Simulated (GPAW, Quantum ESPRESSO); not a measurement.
# Core-hole calculation of the O K edge in TiBrO (Pmmn), part 3 of 4

Do two independent programs agree on the O K edge of TiBrO (Pmmn)? The same cell and functional are run with XSpectra and with GPAW.

Quantum ESPRESSO 7.5 and GPAW 26.7.0; core-hole supercells, plane-wave PAW LDA.

So far. Step 2 (Ground state of the crystal (Quantum ESPRESSO)): The mesh shows no gap, so the system is treated as a metal and the core electron is put at the Fermi level (neutral cell). Step 3 (Spectrum without a core hole, O atom 5 (Quantum …): Main maxima below 24 eV (height): 0.8 eV (1.60), 2.7 eV (2.23), 9.1 eV (1.26), 12.0 eV (1.29), 18.4 eV (0.89) and 23.8 eV (0.62).

### Step 8. Spectrum with XCH, O atom 5 (Quantum ESPRESSO)

Level of this step: X-ray absorption near-edge structure, plane-wave PAW LDA, one-electron final states by a Lanczos continued fraction (Quantum ESPRESSO).

The Lanczos recursion gives the spectrum without computing empty bands; each polarisation needs a run of its own on the full k mesh. xe0 is set between filled and empty states, and states below it are cut, here at the Fermi level, which holds the excited electron. The file of filecore holds the core orbital, taken from the hole-free data set.

File xspectra.in:

```
&input_xspectra
   calculation='xanes_dipole', edge='K'
   prefix='x', outdir='tmp', xiabs=3, xe0=7.9493
   xonly_plot=.false., x_save_file='xanes.sav'
   xniter=3000, xcheck_conv=20, xerror=0.005
   xcoordcrys=.false., xepsilon(1)=1, xepsilon(2)=0, xepsilon(3)=0
/
&plot
   xnepoint=413, xemin=-10, xemax=45, terminator=.true., cut_occ_states=.true.
   xgamma=0.4
/
&pseudos
   filecore='../O.wfc'
/
&cut_occ
   cut_desmooth=0.1, cut_stepl=0.05, cut_stepu=0.05, cut_ierror=1e-5
/
6 6 6 0 0 0
```

xspectra_1.in, as its differences from xspectra.in of step 8:

```diff
@@ -5,3 +5,3 @@
    xniter=3000, xcheck_conv=20, xerror=0.005
-   xcoordcrys=.false., xepsilon(1)=1, xepsilon(2)=0, xepsilon(3)=0
+   xcoordcrys=.false., xepsilon(1)=0, xepsilon(2)=1, xepsilon(3)=0
 /
```

xspectra_2.in, as its differences from xspectra_1.in of step 8:

```diff
@@ -5,3 +5,3 @@
    xniter=3000, xcheck_conv=20, xerror=0.005
-   xcoordcrys=.false., xepsilon(1)=0, xepsilon(2)=1, xepsilon(3)=0
+   xcoordcrys=.false., xepsilon(1)=0, xepsilon(2)=0, xepsilon(3)=1
 /
```

Launch:

```console
OMP_NUM_THREADS=1 mpirun --oversubscribe --bind-to none -np 4 xspectra.x -nk 4 -in xspectra.in > xspectra.out
```

Numbers of over 12 decimals in the logs are rounded to 6 here.

What it wrote:

```text
     [... banner and references ...]
Reading input_file

     calculation: xanes_dipole

     xepsilon  [cartesian coordinates]:   1.000000   0.000000   0.000000

     xonly_plot: FALSE
        => complete calculation: Lanczos + spectrum plot

     filecore (core-wavefunction file): ../O.wfc

     main plot parameters:
        cut_occ_states: TRUE
        gamma_mode:  constant
        -> using xgamma [eV]:  0.40
        xemin [eV]: -10.00
        xemax [eV]:  45.00
        xnepoint:  413
        xe0 [eV]:   7.949300 (energy zero read in input file)

     WARNING: variable ef_r is obsolete

                      Reading SCF save directory: x.save

     tmp/x.save/

     Exchange-correlation= PZ
                           (   1   1   0   0   0   0   0)

     G-vector sticks info

                           Getting the Fermi energy

     From SCF save directory:
        ehomo [eV]:    8.3134 (highest occupied level)
        elumo [eV]:    8.3244 (lowest occupied level)
        ef    [eV]:    8.3134

     -> ef (in eV) will be written in x_save_file

                           Energy zero of the spectrum

     -> ef will NOT be used as energy zero of the spectrum
       (because xe0 read in input file)

     G-vector sticks info

     bravais-lattice index     =            0
     lattice parameter (alat)  =       9.7281  a.u.
     unit-cell volume          =    1520.0993 (a.u.)^3
     number of atoms/cell      =           12
     number of atomic types    =            4
     number of electrons       =       101.00
     number of Kohn-Sham states=           63
     kinetic-energy cutoff     =      52.0000  Ry
     charge density cutoff     =     560.0000  Ry
     Exchange-correlation= PZ
                           (   1   1   0   0   0   0   0)

     celldm(1)=   9.728059  celldm(2)=   0.000000  celldm(3)=   0.000000
     celldm(4)=   0.000000  celldm(5)=   0.000000  celldm(6)=   0.000000

     crystal axes: (cart. coord. in units of alat)
               a(1) = (  -0.677368   0.735644   0.000000 )
               a(2) = (  -0.677368  -0.735644   0.000000 )
               a(3) = (   0.677368   0.000000   1.656803 )

     reciprocal axes: (cart. coord. in units 2 pi/alat)
               b(1) = ( -0.738151  0.679676  0.301786 )
               b(2) = ( -0.738151 -0.679676  0.301786 )
               b(3) = (  0.000000  0.000000  0.603572 )

     PseudoPot. #1 for Br:     Pseudo is Projector augmented-wave + core cor, Zval =  7.0

     PseudoPot. #2 for Ti:     Pseudo is Projector augmented-wave + core cor, Zval = 12.0

     ../pp/O.lda-n-kjpaw-1sch.UPF
     Pseudo is Projector augmented-wave + core cor, Zval =  7.0
     Shape of augmentation charge: PSQ
     Using radial grid of 1095 points,  4 beta functions with:
                l(1) =   0
                l(2) =   0
                l(3) =   1
                l(4) =   1
     Q(r) pseudized with 0 coefficients

     ../pp/O.lda-n-kjpaw.UPF
     Pseudo is Projector augmented-wave + core cor, Zval =  6.0
     Shape of augmentation charge: PSQ
     Using radial grid of 1095 points,  4 beta functions with:
                l(1) =   0
                l(2) =   0
                l(3) =   1
                l(4) =   1
     Q(r) pseudized with 0 coefficients

     atomic species   valence    mass     pseudopotential
     Br                7.00     1.00000     Br( 1.00)
     Ti               12.00     1.00000     Ti( 1.00)
     O0                7.00     1.00000     O ( 1.00)
     O                 6.00     1.00000     O ( 1.00)

      4 Sym. Ops. (no inversion) found

   Cartesian axes

     site n.     atom                  positions (alat units)
         1        Br     tau(   1) = (   0.0000000  -0.0000000   1.1133714  )
         2        Br     tau(   2) = (  -0.6773679   0.0000000   1.1133714  )
         3        Br     tau(   3) = (  -0.3386839  -0.3678222   0.5434313  )
         4        Br     tau(   4) = (  -0.3386839   0.3678222   0.5434313  )
         5        Ti     tau(   5) = (   0.3386839  -0.0000000   1.4732289  )
[...]
10        O      tau(  10) = (  -0.6773679   0.0000000   0.0911241  )
        11        O      tau(  11) = (  -0.3386839  -0.3678222   1.5656785  )
        12        O      tau(  12) = (  -0.3386839   0.3678222   1.5656785  )

     number of k points=   216  Marzari-Vanderbilt smearing, width (Ry)=  0.0150

     Number of k-points >= 100: set verbosity='high' to print them.

     Dense  grid:   340173 G-vectors     FFT dimensions: (  75,  75, 135)

     Smooth grid:    77059 G-vectors     FFT dimensions: (  45,  45,  80)

     The potential is recalculated from file :
     tmp/x.save/charge-density

     Starting wfcs are   72 atomic wfcs
     Checking if some PAW data can be deallocated...

               Reading core wavefunction file for the absorbing atom

     ../O.wfc successfully read

                              Attributing the PAW radii
                     for the absorbing atom [units: Bohr radius]

        PAW proj 1: r_paw(l= 0)= 1.95  (1.5*r_cut)
        PAW proj 2: r_paw(l= 0)= 1.95  (1.5*r_cut)
        PAW proj 3: r_paw(l= 1)= 2.03  (1.5*r_cut)
        PAW proj 4: r_paw(l= 1)= 2.03  (1.5*r_cut)

        NB: The calculation will not necessary use all these r_paw values.
            - For a edge in the electric-dipole approximation,
              only the r_paw(l=1) values are used.
            - For a K edge in the electric-quadrupole approximation,
              only the r_paw(l=2) values are used.

            - For a L2 or L3 edge in the electric-quadrupole approximation,

              all projectors (s, p and d) are used.

     init_gipaw_1: projectors nearly linearly dependent:
     ntyp =  2, l/n1/n2 =  2 2 1  0.99072326

                          Starting XANES calculation
                     in the electric dipole approximation

     Method of calculation based on the Lanczos recursion algorithm
        - STEP 1: Construction of a kpoint-dependent Lanczos basis,
          in which the Hamiltonian is tridiagonal (each 'iter'
          corresponds to the calculation of one more Lanczos vector)
        - STEP 2: Calculation of the cross-section as a continued fraction
          averaged over the k-points.

     ... Begin STEP 1 ...

        Radial transition matrix element(s) used in the calculation of the
        initial vector of the Lanczos basis (|tilde{phi}_abs> normalized)
        | For PAW proj. (l=1) #1: radial matrix element =   0.161351071
        | For PAW proj. (l=1) #2: radial matrix element =   0.207521030

NB: the    54 k-point are not all listed below because npool=  4
        |-------------------------------------------------------------
        ! k-point #     1:  ( 0.0000,  0.0000,  0.0000),  0.0093,   1
        |-------------------------------------------------------------
 okvan= T
        |   Norm of the initial Lanczos vector: 0.11120155E+00
        |   Estimated error at iter     20:   1.00498488
        |   Estimated error at iter     40:   0.47062106
        |   Estimated error at iter     60:   0.24096774
        |   Estimated error at iter     80:   0.14092432
        |   Estimated error at iter    100:   0.11059022
[...]
!   => CONVERGED at iter    400 with error=  0.00067102
        |-------------------------------------------------------------
        ! k-point #     2:  ( 0.0000,  0.0000,  0.1006),  0.0093,   1
        |-------------------------------------------------------------
 okvan= T
        |   Norm of the initial Lanczos vector: 0.11119778E+00
[...]
!   => CONVERGED at iter    320 with error=  0.00484522
        |-------------------------------------------------------------
     [... 51 further k-points ...]
        ! k-point #    54:  (-0.3691, -0.1133,  0.6539),  0.0093,   1
        |-------------------------------------------------------------
 okvan= T
        |   Norm of the initial Lanczos vector: 0.11120772E+00
[...]
|   Estimated error at iter    460:   0.00759419
        |   Estimated error at iter    480:   0.00762537
        |   Estimated error at iter    500:   0.00650376
        !   => CONVERGED at iter    520 with error=  0.00452984

     Results of STEP 1 successfully written in x_save_file
     x_save_file name:
     ->  xanes.sav
     x_save_file version:  2

     ... End STEP 1 ...

     ... Begin STEP 2 ...

     The spectrum is calculated using the following parameters:
        xe0 [eV]:    7.9493
        the occupied states are elimintate from the spectrum
        xemin [eV]: -10.00
        xemax [eV]:  45.00
        xnepoint:  413
        constant broadening parameter [eV]:    0.400
        Core level energy [eV]:  -543.1
         (from electron binding energy of neutral atoms in X-ray data booklet)

     Cross-section successfully written in xanes.dat

     ... End STEP 2 ...

                                END JOB XSpectra
```

Wall time 11 min (4 MPI ranks of Arm Neoverse V2, shared host); peak memory 0.4 GiB.

The O K spectrum, O atom 5, excited-electron core hole (neutral cell) (energy from the energy zero of the input (xe0, at the border of filled and empty states); intensity scaled to a mean of 1 over the first 20 eV; the points at xe0, where the cut of filled states can leave a spike, are interpolated; polarised curves are means over the symmetry-equivalent atoms):

```csv
E (eV),isotropic,ε ∥ x,ε ∥ y,ε ∥ z
-2.0,0.09,0.11,0.07,0.09
-0.5,0.39,0.49,0.27,0.43
1.0,1.30,1.71,0.95,1.23
2.5,1.69,1.42,1.97,1.69
4.0,0.49,0.42,0.49,0.55
5.5,1.01,0.76,1.25,1.02
7.0,1.06,0.99,1.26,0.94
8.5,1.36,0.91,1.82,1.35
10.0,1.20,1.03,1.73,0.84
11.5,1.22,1.70,1.39,0.58
13.0,0.61,0.65,0.68,0.52
14.5,0.70,0.57,0.85,0.69
16.0,0.75,0.71,0.82,0.71
17.5,0.99,0.92,0.81,1.22
19.0,0.76,0.84,0.48,0.97
20.5,0.62,0.71,0.47,0.68
22.0,0.62,0.70,0.39,0.77
23.5,0.67,0.72,0.44,0.85
25.0,0.66,0.73,0.46,0.78
26.5,0.67,0.76,0.50,0.76
28.0,0.76,0.99,0.59,0.71
29.5,0.74,0.68,0.78,0.77
31.0,0.79,0.51,0.93,0.93
```

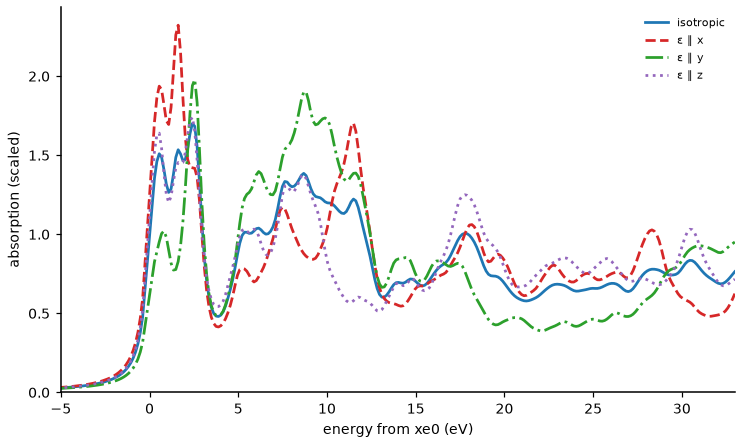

The O K edge, O atom 5, excited-electron core hole (neutral cell): main maxima at 0.5, 1.6 and 2.4 eV.

Main maxima below 24 eV (height): 0.5 eV (1.51), 1.6 eV (1.54), 2.4 eV (1.70), 7.6 eV (1.33), 8.7 eV (1.39) and 11.5 eV (1.22). 

The total-energy difference is 535.00 eV. One term is added: -8.83 eV, since the hole is spin-paired here and a spin-polarised one costs that much less in the free atom (computed apart). The photon energy is then 526.17 eV. The functional leaves an error in such absolute values: in the free atom LDA prices this hole 4.1 eV below PBE (computed apart), and PBE is itself good to a few eV.

### Step 9. Another broadening

The final state's lifetime shortens with energy, so measured features broaden above the edge; the saved Lanczos coefficients are redrawn with a width that grows.

File xspectra_plot.in:

```
&input_xspectra
   calculation='xanes_dipole', edge='K'
   prefix='x', outdir='tmp', xiabs=3, xe0=7.9493
   xonly_plot=.true., x_save_file='xanes.sav'
   xniter=3000, xcheck_conv=20, xerror=0.005
   xcoordcrys=.false., xepsilon(1)=1, xepsilon(2)=0, xepsilon(3)=0
/
&plot
   xnepoint=413, xemin=-10, xemax=45, terminator=.true., cut_occ_states=.true.
   gamma_mode='variable', gamma_energy(1)=4, gamma_energy(2)=25, gamma_value(1)=0.3, gamma_value(2)=2.5
/
&pseudos
   filecore='../O.wfc'
/
&cut_occ
   cut_desmooth=0.1, cut_stepl=0.05, cut_stepu=0.05, cut_ierror=1e-5
/
6 6 6 0 0 0
```

Launch:

```console
OMP_NUM_THREADS=1 xspectra.x -in xspectra_plot.in > xspectra_plot.out
```

What it wrote:

```text
     [... banner and references ...]
Reading input_file
     -------------------------------------------------------------------------

     calculation: xanes_dipole

     xonly_plot: TRUE
        => only the spectrum plot

     main plot parameters:
        cut_occ_states: TRUE
        gamma_mode:  variable
        -> first, constant up to point ( 4.00, 0.30) [eV]
        -> then, linear up to point (25.00, 2.50) [eV]
        -> finally, constant up to xemax
        xemin [eV]: -10.00
        xemax [eV]:  45.00
        xnepoint:  413
[...]
xemin [eV]: -10.00
        xemax [eV]:  45.00
        xnepoint:  413
        energy-dependent broadening parameter:
         -> first, constant up to point ( 4.00, 0.30) [eV]
         -> then, linear up to point (25.00, 2.50) [eV]
         -> finally, constant up to xemax
        Core level energy [eV]:  -543.1
         (from electron binding energy of neutral atoms in X-ray data booklet)

     Cross-section successfully written in xanes.dat

     -------------------------------------------------------------------------
                                END JOB XSpectra
     -------------------------------------------------------------------------
[key lines of the parts left out:]
Fermi level [eV]:   8.3134
```

It took 8.7 s on 1 MPI rank; peak memory 0.05 GiB.

With a Lorentzian half width 0.3 eV up to 4 eV, rising linearly to 2.5 eV at 25 eV, the maxima are 0.5 eV (1.70), 1.6 eV (1.69), 2.5 eV (1.93), 8.6 eV (1.28) and 17.5 eV (0.82).

### Step 10. The field without a hole (GPAW)

The second program starts from its own ground state, on the same cell and functional.

File scf.py:

```python
import numpy as np
from ase import Atoms
from ase.parallel import parprint, paropen
from gpaw import GPAW, PW, FermiDirac, Mixer, MixerDif, setup_paths
from gpaw.test import gen
setup_paths.insert(0, '.')
gen('O', name='nch1s', xcname='LDA', corehole=(1, 0, 0), write_xml=True)
from gpaw.mpi import world
world.barrier()

atoms = Atoms('Br2Ti2O2',
    cell=[[3.487, 0, 0],
     [0, 3.787, 0],
     [0, 0, 8.529]],
    scaled_positions=[[0, 0, 0.672],
     [0.5, 0.5, 0.328],
     [0.5, 0, 0.8892],
     [0, 0.5, 0.1108],
     [0, 0, 0.055],
     [0.5, 0.5, 0.945]],
    pbc=True)
atoms.calc = calc = GPAW(legacy_gpaw=True, mode=PW(500), xc='LDA', setups={4: 'nch1s'},
    kpts={'size': (7, 7, 3), 'gamma': True}, occupations=FermiDirac(0.05),
    charge=0, mixer=Mixer(0.1, 5, 50), maxiter=150,
    convergence={'density': 0.0001}, txt='scf.txt')
energy = atoms.get_potential_energy() + calc.get_reference_energy()
ef = calc.get_fermi_level()
out = dict(energy=energy, fermi=ef, forces=atoms.get_forces().tolist())
parprint(f'all-electron energy {energy:.4f} eV, Fermi level {ef:.4f} eV')
ev = np.array([[calc.get_eigenvalues(k, s) for k in range(len(calc.get_ibz_k_points()))] for s in range(calc.get_number_of_spins())])
out['homo'], out['lumo'], out['counts'] = ev[ev < ef].max(), ev[ev > ef].min(), sorted(set((ev < ef).sum((0, 2)).tolist()))
out['filled'] = (ev[:, 0] < ef).sum(1).tolist()
import json
with paropen('out.json', 'w') as f:
    json.dump(out, f)
```

Launch:

```console
OMP_NUM_THREADS=1 mpirun -n 4 gpaw python scf.py
```

What it wrote:

```text
Input parameters:
  convergence: {density: 0.0001}
  kpts: {gamma: True,
         size: (7, 7, 3)}
  maxiter: 150
  mixer: {backend: pulay,
          beta: 0.1,
          method: separate,
          nmaxold: 5,
          weight: 50}
  mode: {ecut: 500.0,
         name: pw}
  occupations: {fixmagmom: False,
                name: fermi-dirac,
                width: 0.05}
  setups: {4: nch1s}

Initialize ...

[...]
2s(2) :    -0.872866     1.079797
*s    :     0.127134
2p(4) :    -0.337925     0.876472
*p    :     0.662075
*d    :     0.000000
--------------------------------

Diagonalizing with gridspacing h=0.050

state   all-electron     PAW
-------------------------------
2s:      -0.872866    -0.873954
2p:      -0.337925    -0.341740
*d:                    0.050276
*f:                    0.077289
-------------------------------
all-electron energy -192071.6528 eV, Fermi level 5.4444 eV
[key lines of the parts left out:]
Converged after 16 iterations.
Dipole moment: (-0.000000, -0.000000, -0.000109) |e|*Ang
Free energy:    -42.873484
Fermi level: 5.44443
```

The mesh shows no gap, so the system is treated as a metal and the core electron is put at the Fermi level (neutral cell).

### Step 11. Supercell without a hole, the energy reference (GPAW)

Total energies of two programs can't be mixed, so the cell and mesh of GPAW's hole run get a reference energy of their own.

scf.py: that of step 10 with these lines changed.

```diff
@@ -10,15 +10,21 @@
 
-atoms = Atoms('Br2Ti2O2',
-    cell=[[3.487, 0, 0],
-     [0, 3.787, 0],
-     [0, 0, 8.529]],
-    scaled_positions=[[0, 0, 0.672],
-     [0.5, 0.5, 0.328],
-     [0.5, 0, 0.8892],
-     [0, 0.5, 0.1108],
-     [0, 0, 0.055],
-     [0.5, 0.5, 0.945]],
+atoms = Atoms('Br4Ti4O4',
+    cell=[[-3.487, 3.787, 0],
+     [-3.487, -3.787, 0],
+     [3.487, 0, 8.529]],
+    scaled_positions=[[0.336, 0.336, 0.672],
+     [0.836, 0.836, 0.672],
+     [0.164, 0.664, 0.328],
+     [0.664, 0.164, 0.328],
+     [0.1946, 0.1946, 0.8892],
+     [0.6946, 0.6946, 0.8892],
+     [0.3054, 0.8054, 0.1108],
+     [0.8054, 0.3054, 0.1108],
+     [0.0275, 0.0275, 0.055],
+     [0.5275, 0.5275, 0.055],
+     [0.4725, 0.9725, 0.945],
+     [0.9725, 0.4725, 0.945]],
     pbc=True)
-atoms.calc = calc = GPAW(legacy_gpaw=True, mode=PW(500), xc='LDA', setups={4: 'nch1s'},
-    kpts={'size': (7, 7, 3), 'gamma': True}, occupations=FermiDirac(0.05),
+atoms.calc = calc = GPAW(legacy_gpaw=True, mode=PW(500), xc='LDA', setups={8: 'nch1s'},
+    kpts={'size': (4, 4, 4), 'gamma': True}, occupations=FermiDirac(0.1),
     charge=0, mixer=Mixer(0.1, 5, 50), maxiter=150,
```

What it wrote:

```text
Input parameters:
  convergence: {density: 0.0001}
  kpts: {gamma: True,
         size: (4, 4, 4)}
  maxiter: 150
  mixer: {backend: pulay,
          beta: 0.1,
          method: separate,
          nmaxold: 5,
          weight: 50}
  mode: {ecut: 500.0,
         name: pw}
  occupations: {fixmagmom: False,
                name: fermi-dirac,
                width: 0.1}
  setups: {8: nch1s}

Initialize ...

[...]
warnings.warn(
<dir> UserWarning: Using symmetrized grid: (48,48,48).

  warnings.warn('Using symmetrized grid: ({},{},{}).\n'.format(*N_c))
<dir> UserWarning: Using symmetrized grid: (48,48,48).

  warnings.warn('Using symmetrized grid: ({},{},{}).\n'.format(*N_c))
<dir> UserWarning: Using symmetrized grid: (48,48,48).

  warnings.warn('Using symmetrized grid: ({},{},{}).\n'.format(*N_c))
all-electron energy -384143.3064 eV, Fermi level 5.4333 eV
[key lines of the parts left out:]
Converged after 21 iterations.
Dipole moment: (0.000002, -0.000000, 0.000002) |e|*Ang
Free energy:    -85.891105
Fermi level: 5.43329
```

Reference energy: -384143.306 eV with the cores included.

(Continued in part 4 of 4.)

[Banner, clock and machine lines of the logs are left out without a mark of their own.]

[Logs are printed without paths, hosts, clocks, repeated set-up lines and the standing remarks that a program may print on its own settings, such as how far it seeks lower states.]

[Hosts, paths, dates, database ids (printed as entryN), source tags and the programs' standing remarks are cut or masked in the printed files.]

[Lists of maxima count a maximum above −3 eV only where it reaches 4 % of the highest in the window and stands out from its surroundings by 2 % of it (1.5 % where it reaches 55 %); shoulders and weaker maxima are passed over, and of the rest the first, up to two pre-edge ones and the few strongest are named.]
